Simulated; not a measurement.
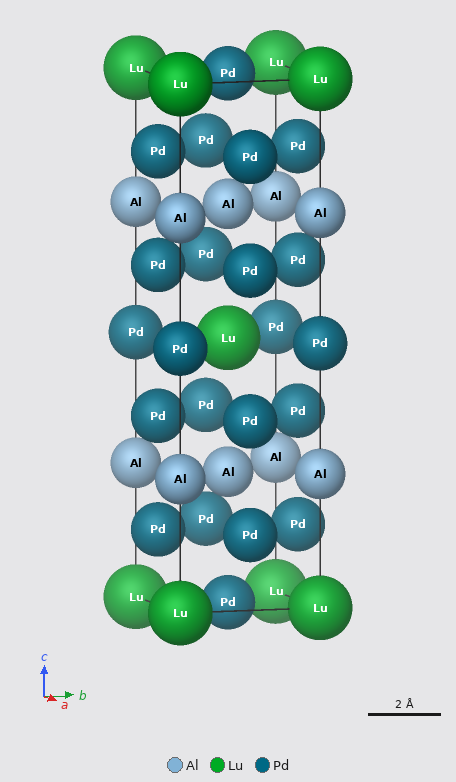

**Figure 1.** The structure as given in the input (spheres-only view of the cell 2 times as large as that of the calculation, set on its symmetry axes, seen slightly off an axis). An atom can appear more than once, as a periodic image.

**Run report: LuAl2Pd5, single-point calculation**

System: LuAl2Pd5 (8 atoms in the cell).
Method: DFT PBEsol, scalar-relativistic, plane waves, PAW, no spin polarisation.

The structure derives from a Materials Project entry.

The input:
```yaml
crystal:
  lattice:
    - [-2.06362008, 2.06362008, 7.49444869]
    - [2.06362008, -2.06362008, 7.49444869]
    - [2.06362008, 2.06362008, -7.49444869]
  atoms:
    - { symbol: Al, position: [0.253153, 0.253153, 0.0] }
    - { symbol: Al, position: [0.746847, 0.746847, 0.0] }
    - { symbol: Lu, position: [0.0, 0.0, 0.0] }
    - { symbol: Pd, position: [0.642588, 0.142588, 0.5] }
    - { symbol: Pd, position: [0.357412, 0.857412, 0.5] }
    - { symbol: Pd, position: [0.142588, 0.642588, 0.5] }
    - { symbol: Pd, position: [0.857412, 0.357412, 0.5] }
    - { symbol: Pd, position: [0.5, 0.5, 0.0] }
basis:
  ecutwfc: 420
kpoints:
  mp_grid: { grid: [6, 6, 6] }
hamiltonian:
  xc: pbesol
scf:
  occupations: { method: gaussian, width: 0.1 }
output:
  forces: true
  stress: true
  eigenvalues: true
```

Hardware: 8 threads of AMD EPYC (Zen 5), 32 GiB of memory available, shared host.

Command:
```bash
dft run input.yaml --threads 8 --pin off --max-ram 14336MiB --backend cpu --events-out ev --progress --plain --runs-dir out
```

What the program printed:
```
basis.fft_grid_basis auto: the FFT boxes are laid along the combinations [[1, 0, 1], [0, 1, 1], [0, 0, 1]] of the cell's own vectors, 4.127, 4.127 and 8.043 Å long. The dense box has 30×30×54 points. Along the cell's own vectors, as sized, it would have 54×54×54, 3.24 times as many. Of the 16 symmetry operations that the crystal satisfies within crystal.symmetry.tolerance (time reversal apart; of a slab, those that keep its plane) the dense box along the cell's own vectors carries 16, and the one as laid loses 12 of those. basis.fft_grid_basis: typed keeps the cell's own vectors: state it where this run's energies or levels are differenced outside the engine with another run's, or held beside a run that keeps those vectors.
Engine: dft, x86_64-unknown-linux-gnu
Pseudopotentials: kind: paw
Pseudopotential: Al, paw, valence charge 3, recommended cutoff 420 eV (normal), Al.paw
Pseudopotential: Lu, paw, valence charge 25, recommended cutoff 420 eV (normal), Lu.paw
Pseudopotential: Pd, paw, valence charge 18, recommended cutoff 420 eV (normal), Pd.paw
Functional definition: PBEsol
  exchange = pbesol_x
  correlation = pbesol_c
Crystal: 8 atoms, lattice volume = 127.661 Å³
Basis set: ecut = 420 eV, 2509 PW (Γ), FFT grids on a1+a3, a2+a3, a3, exchange–correlation on 60×60×108 points (8 copies of the dense FFT grid, shifted against one another)
Bands: 73, of which v1, the nominal top of the filled ones, is band 61 counted from 1 (60 counted from 0)
Symmetry: 16 space group operations
Space group: I4/mmm (ITA 139), of the structure as read, at distance tolerance 5.0e-5 Å
k-points: 30 of 216
Non-local potential: Al, projectors of the file, l = 0: 2, l = 1: 2, l = 2: 1
Non-local potential: Lu, projectors of the file, l = 0: 3, l = 1: 2, l = 2: 2, l = 3: 3
Non-local potential: Pd, projectors of the file, l = 0: 2, l = 1: 2, l = 2: 2, l = 3: 1
PAW form: soft (Blöchl's): semilocal exchange-correlation on the pseudo side does not see the compensation charge
PAW frozen core: Al, regenerated for the run's functional, and the local potential with it (the file was generated under x = pbe(κ = 0.804, μ = 0.2195149727645171), c = pbe(β = 0.06672455060314922))
PAW frozen core: Lu, regenerated for the run's functional, and the local potential with it (the file was generated under x = pbe(κ = 0.804, μ = 0.2195149727645171), c = pbe(β = 0.06672455060314922))
PAW frozen core: Pd, regenerated for the run's functional, and the local potential with it (the file was generated under x = pbe(κ = 0.804, μ = 0.2195149727645171), c = pbe(β = 0.06672455060314922))
PAW one-centre angular grid: Al, 110 points (default); XC on 64 Gauss nodes
PAW one-centre angular grid: Lu, 590 points (default); XC on 64 Gauss nodes
PAW one-centre angular grid: Pd, 590 points (default); XC on 64 Gauss nodes
Initial density: superposition of atomic densities (neutral atoms: chi_scale 0, normalization atom), corrected by the library's trained network
Initial wavefunctions: pseudopotential atomic-orbital guess
Functional: x = pbesol(κ = 0.804, μ = 0.12345679012345678), c = pbesol(β = 0.046)
SCF iter   1: F=—  HF=-50201.429774 eV  |F-HF|=—  |Δ(HF+E_count)|=         —  Δρ=1.29e-2  dr2=3.84e-1  ethr=1.77e-3  ⟨swp⟩=7.0  Hψ=9884  notcnv=0  defer=14
preconditioner: auto → Kerker (q_TF=auto, 2.704 Å⁻¹)  [metal: Δε(μ)=0.027 eV  Ē_g=9.165 eV  σ=0.100 eV  W_gap=0.15  n_scr=42 (ndim 8)  ℏωp=29.2 eV  f_vac=0.000  D(μ)=3.09/eV (n_scr^D=20)]
SCF iter   2: F=—  HF=-50201.380955 eV  |F-HF|=—  |Δ(HF+E_count)|=   4.88e-2  Δρ=5.14e-3  dr2=1.12e-1  ethr=3.17e-4  ⟨swp⟩=2.3  Hψ=3831  notcnv=0  defer=30
SCF iter   3: F=—  HF=-50201.367011 eV  |F-HF|=—  |Δ(HF+E_count)|=   1.39e-2  Δρ=1.43e-3  dr2=1.68e-2  ethr=9.28e-5  ⟨swp⟩=2.0  Hψ=2847  notcnv=0  defer=30
SCF iter   4: F=—  HF=-50201.366840 eV  |F-HF|=—  |Δ(HF+E_count)|=   1.72e-4  Δρ=1.04e-3  dr2=2.10e-3  ethr=1.38e-5  ⟨swp⟩=2.0  Hψ=3272  notcnv=0  defer=30
SCF iter   5: F=—  HF=-50201.364538 eV  |F-HF|=—  |Δ(HF+E_count)|=   2.30e-3  Δρ=4.75e-4  dr2=3.41e-4  ethr=1.74e-6  ⟨swp⟩=3.0  Hψ=4600  notcnv=0  defer=142
SCF iter   6: F=—  HF=-50201.364471 eV  |F-HF|=—  |Δ(HF+E_count)|=   6.71e-5  Δρ=1.31e-4  dr2=4.53e-5  ethr=2.81e-7  ⟨swp⟩=2.0  Hψ=3644  notcnv=0  defer=142
SCF iter   7: F=—  HF=-50201.364423 eV  |F-HF|=—  |Δ(HF+E_count)|=   4.74e-5  Δρ=4.83e-5  dr2=2.34e-6  ethr=3.75e-8  ⟨swp⟩=2.0  Hψ=3688  notcnv=0  defer=142
SCF iter   8: F=—  HF=-50201.364423 eV  |F-HF|=—  |Δ(HF+E_count)|=   3.61e-7  Δρ=1.53e-5  dr2=5.35e-7  ethr=1.93e-9  ⟨swp⟩=2.8  Hψ=3921  notcnv=0  defer=142
SCF iter   9: F=-50201.364423 eV  HF=-50201.364423 eV  |F-HF|=6.42e-8  |Δ(HF+E_count)|=   1.20e-7  Δρ=5.58e-6  dr2=4.93e-8  ethr=8.26e-11  ⟨swp⟩=11.8  Hψ=15484  notcnv=0
SCF 1 converged in 9 iterations: F = -50201.364423 eV  dr2 = 4.93e-8
  greatest PAW one-centre occupation: 0.999 electrons in one spin orbital (limit 2), on the Pd atom at site 7 (counted from 0), in its partial waves of l = 0
SCF converged after 9 iterations
Free energy (F): -50201.364423 eV
Harris-Foulkes:  -50201.364423 eV  (|F-HF|=6.42e-8)
Internal energy: -50201.351497 eV  (E = F + TS)
E sigma→0 (E₀):  -50201.357960 eV
Entropy (-TS):   -0.012925 eV (-1.616 meV/atom)
Fermi energy:    16.726177 eV
--- Per-component energies (eV) ---
  E_band       = -856.313883
  E_kinetic    = 3037.685369
  E_local      = -18173.657775  (includes V_loc(G=0)·N_el)
  E_nonlocal   = 1694.587477
  E_hartree    = 7634.779664
  E_xc         = -1137.395171
  E_vxc        = -1376.571334  (∫ρ·V_xc dr)
  E_paw        = -26589.565585  (= ΣΔE_a)
  E_vpaw       = -1307.897580  (= ΣTr[D̂ρ^β])
  E_aug_tail   = 0.001018  (compensation charges beyond the density's cutoff)
  E_ewald      = -16670.529561
  E_core_change = 2.743066  (= ΣΔE_core)
  E_smearing   = -0.012925  (= −TS)
  E_closure    = -0.000000  (closes the sum)
  Σ components = -50201.364423   (vs F -50201.364423, Δ=0.00e0)
--- Forces (eV/Å), atoms counted from 1 ---
  atom   1  Al     0.00000000    -0.00000000     0.06400169
  atom   2  Al    -0.00000000    -0.00000000    -0.06400169
  atom   3  Lu     0.00000000    -0.00000000    -0.00000000
  atom   4  Pd     0.00000000     0.00000000     0.07171457
  atom   5  Pd    -0.00000000     0.00000000    -0.07171457
  atom   6  Pd    -0.00000000     0.00000000     0.07171457
  atom   7  Pd     0.00000000     0.00000000    -0.07171457
  atom   8  Pd     0.00000000     0.00000000     0.00000000
  max |Σ_I F_I| component: 4.16e-17 eV/Å
--- Stress (GPa, compression-positive) ---
       -7.361646       0.000000       0.000000
        0.000000      -7.361646       0.000000
        0.000000       0.000000      -8.113041
  P = ⅓ Tr σ = -7.6121 GPa (-76.121 kbar)
--- Band table (eV; the first three rows and the last of 30) ---
  k-point 0: bands = ["-67.8812", "-67.8801", "-67.8648", "-67.8638", "-67.3280", "-38.9795", "-33.6742", "-33.6742", "-33.6733", "-33.6733", "-33.6694", "-33.6518", "-33.6468", "-33.6278", "-33.5566", "-33.5566", "-33.5544", "-33.5544", "-33.1257", "-33.1257", "-32.9847", "-9.7044", "-9.6774", "-9.6774", "7.4241", "10.8811", "11.2305", "11.4884", "11.5355", "11.6538", "11.6538", "12.0240", "12.0497", "12.1649", "12.2258", "12.2415", "12.2415", "12.2569", "12.2569", "12.2747", "12.5110", "12.5281", "13.2419", "13.2419", "13.3921", "13.8191", "13.9332", "13.9332", "14.0215", "14.0215", "14.5589", "14.5589", "14.7493", "14.9075", "14.9619", "15.0336", "15.4574", "15.8274", "15.8408", "17.6460", "17.6460", "19.6632", "19.7485", "19.7485", "19.7873", "19.9262", "19.9807", "20.0320", "21.9271", "21.9271", "22.4341", "24.2994", "24.4562"]
  k-point 1: bands = ["-67.8792", "-67.8781", "-67.8668", "-67.8659", "-67.3280", "-38.9794", "-33.6793", "-33.6777", "-33.6672", "-33.6497", "-33.6484", "-33.6470", "-33.6462", "-33.6311", "-33.5842", "-33.5829", "-33.5523", "-33.5502", "-33.1258", "-33.1253", "-32.9844", "-9.7025", "-9.6946", "-9.6874", "7.9021", "10.9080", "11.3475", "11.7581", "11.8179", "11.8325", "12.0815", "12.0988", "12.2196", "12.2211", "12.2468", "12.2492", "12.2497", "12.2996", "12.3081", "12.3697", "12.7452", "12.8635", "12.8782", "13.0198", "13.5030", "13.7419", "13.8209", "13.8845", "14.0327", "14.1749", "14.2097", "14.3581", "14.6945", "14.7058", "14.7608", "14.8209", "15.1423", "15.4257", "15.5138", "16.8842", "17.2004", "18.0292", "18.4857", "19.9691", "19.9732", "20.2826", "20.8706", "21.3835", "21.4394", "21.6547", "22.5498", "22.7418", "24.6501"]
  k-point 2: bands = ["-67.8750", "-67.8740", "-67.8709", "-67.8699", "-67.3280", "-38.9787", "-33.6935", "-33.6918", "-33.6630", "-33.6552", "-33.6417", "-33.6378", "-33.6351", "-33.6338", "-33.5974", "-33.5968", "-33.5385", "-33.5374", "-33.1260", "-33.1257", "-32.9839", "-9.7141", "-9.7068", "-9.6983", "9.1422", "10.4635", "11.3866", "11.5472", "11.9700", "12.1712", "12.2247", "12.2267", "12.2481", "12.2569", "12.2592", "12.2610", "12.4880", "12.5919", "12.8440", "12.9059", "13.0112", "13.0679", "13.1717", "13.1900", "13.2236", "13.5259", "13.6564", "14.0560", "14.1053", "14.1071", "14.1594", "14.2165", "14.2184", "14.5180", "14.5831", "14.9165", "15.1144", "15.2338", "15.3980", "16.1373", "16.1441", "16.6917", "17.8841", "18.1846", "19.5064", "19.8512", "19.8703", "21.1014", "21.5698", "22.3624", "23.0358", "23.3495", "24.3217"]
  k-point 29: bands = ["-67.8812", "-67.8802", "-67.8648", "-67.8638", "-67.3280", "-38.9795", "-33.6750", "-33.6750", "-33.6727", "-33.6725", "-33.6725", "-33.6484", "-33.6472", "-33.6274", "-33.5556", "-33.5556", "-33.5554", "-33.5554", "-33.1257", "-33.1257", "-32.9848", "-9.7045", "-9.6774", "-9.6774", "7.5907", "10.0239", "11.0124", "11.7466", "11.7849", "11.8338", "11.8338", "12.0791", "12.1549", "12.1648", "12.2174", "12.2419", "12.2520", "12.2520", "12.3005", "12.3005", "12.4070", "12.4145", "12.5683", "12.5683", "13.8292", "13.8292", "13.8545", "14.3157", "14.4491", "14.4491", "14.8837", "14.9074", "14.9942", "15.0197", "15.0461", "15.0461", "15.8269", "15.8413", "16.3693", "17.0680", "17.1613", "17.1613", "19.3505", "19.3505", "19.4838", "19.6637", "20.2110", "20.7781", "22.4714", "23.5321", "23.5321", "23.7726", "23.7726"]
```

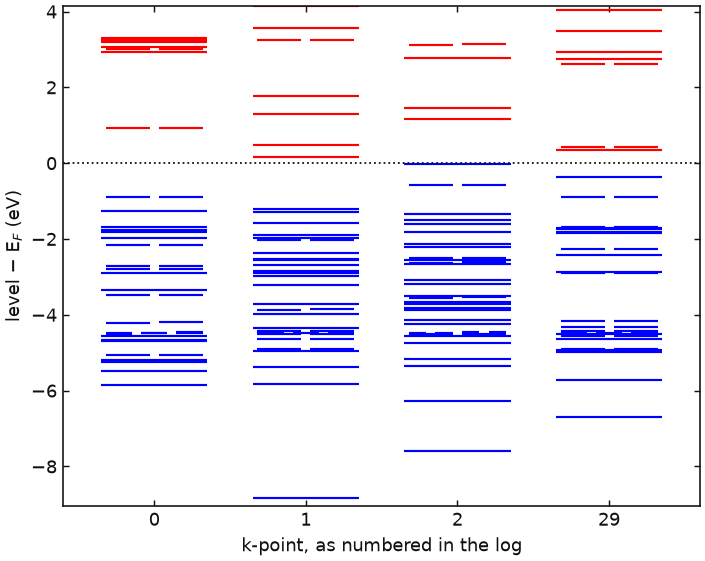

**Figure 2.** Kohn–Sham levels near the Fermi level (dotted) at the few k-points that the log prints; levels within 0.02 eV of each other stand side by side. The system is metallic on the full mesh.

Results in brief:

```tsv
quantity	value
outcome	converged
space group (tolerance 0.01 Å)	I4/mmm (139)
electrons treated	121
free energy	−50201.3644 eV
Fermi energy	16.726 eV
gap on the k-point mesh	none (metallic)
pressure	−7.61 GPa
largest force (length of the vector)	0.072 eV/Å
wall time	1.1 s (CPU time 7.4 s)
peak memory	0.86 GiB
```

Remarks:

The cell is under a tension of 7.6 GPa at this level, so it is not at its equilibrium volume.
